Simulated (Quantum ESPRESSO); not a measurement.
# Counting the atoms in a cell of LaTe₂

LaTe₂ (space group P4/nmm, No. 129); a = 4.571 Å and c = 9.273 Å. Cell and atoms were relaxed with PBE in Quantum ESPRESSO.

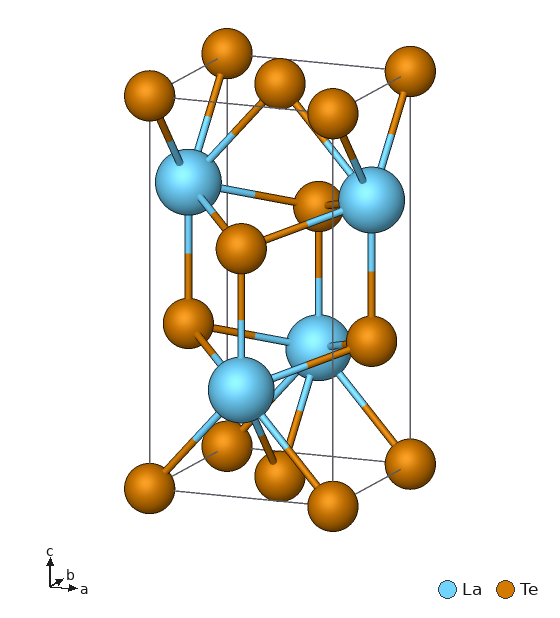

The picture shows more atoms than one cell owns: a corner is shared by eight cells, an edge by four and a face by two. That gives:

| element | place | drawn | share of each | atoms |
| --- | --- | --- | --- | --- |
| La | on a face | 4 | 1/2 | 2 |
| Te | at a corner | 8 | 1/8 | 1 |
| Te | on a face | 6 | 1/2 | 3 |

So the cell holds 2 La and 4 Te, which is two formula units of LaTe₂.

Its volume is 193.74 Å³ and the atoms in it weigh 788.21 u, so the density is 788.21 × 1.6605 / 193.74 = 6.76 g/cm³.

Measured cost: 23 min on 4 MPI ranks of Arm Neoverse V2, shared host (Quantum ESPRESSO's pw.x, cell relaxation, PBE, LaTe2, 6 atoms, k-mesh 6×6×4, cutoff 884.4 eV).

[This study's Quantum ESPRESSO runs used version 7.5.]
